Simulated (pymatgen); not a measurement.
# Li₂CoPO₄F in two crystal structures

Li₂CoPO₄F is shown here in two structures: triclinic P1 with a = 5.338 Å, b = 5.358 Å, c = 7.488 Å, α = 108.5°, β = 108.3° and γ = 94.1°, and orthorhombic Pbcn with a = 5.131 Å, b = 12.971 Å and c = 11.369 Å; both cells were computed by DFT. Both patterns are computed, not measured: kinematic X-ray intensities for Cu Kα radiation (1.5418 Å) from 1° to 30°, with B factors of 1.6 to 2.1 Å² and neutral spherical atoms. Lines under 2 % of the strongest are left out.

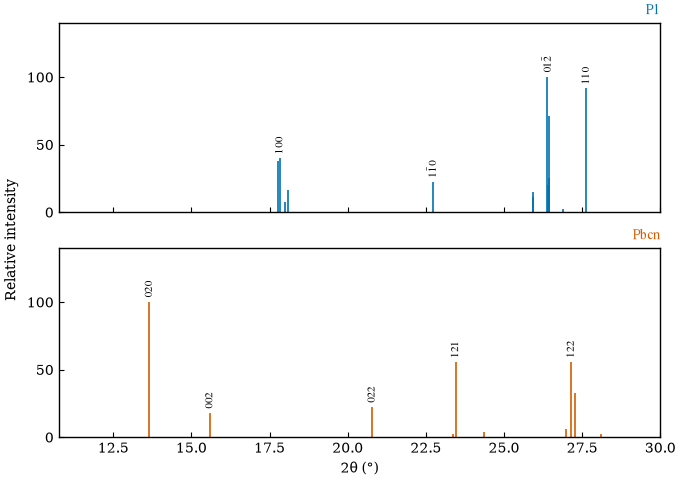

A line at 17.83° (40 %) points to P1: Pbcn has none within 0.6° of it. A line at 13.65° (100 %) points to Pbcn: P1 has none within 0.6° of it. Both take about 10.5 Å³ an atom, so the density would hardly tell them apart. The simulation doesn't tell which of the two is stable.

Measured cost of the runs behind these results (pymatgen, X-ray powder pattern, Li2CoPO4F): 2 runs, 1.5 s each, on 1 thread of Arm Neoverse V1, shared host.
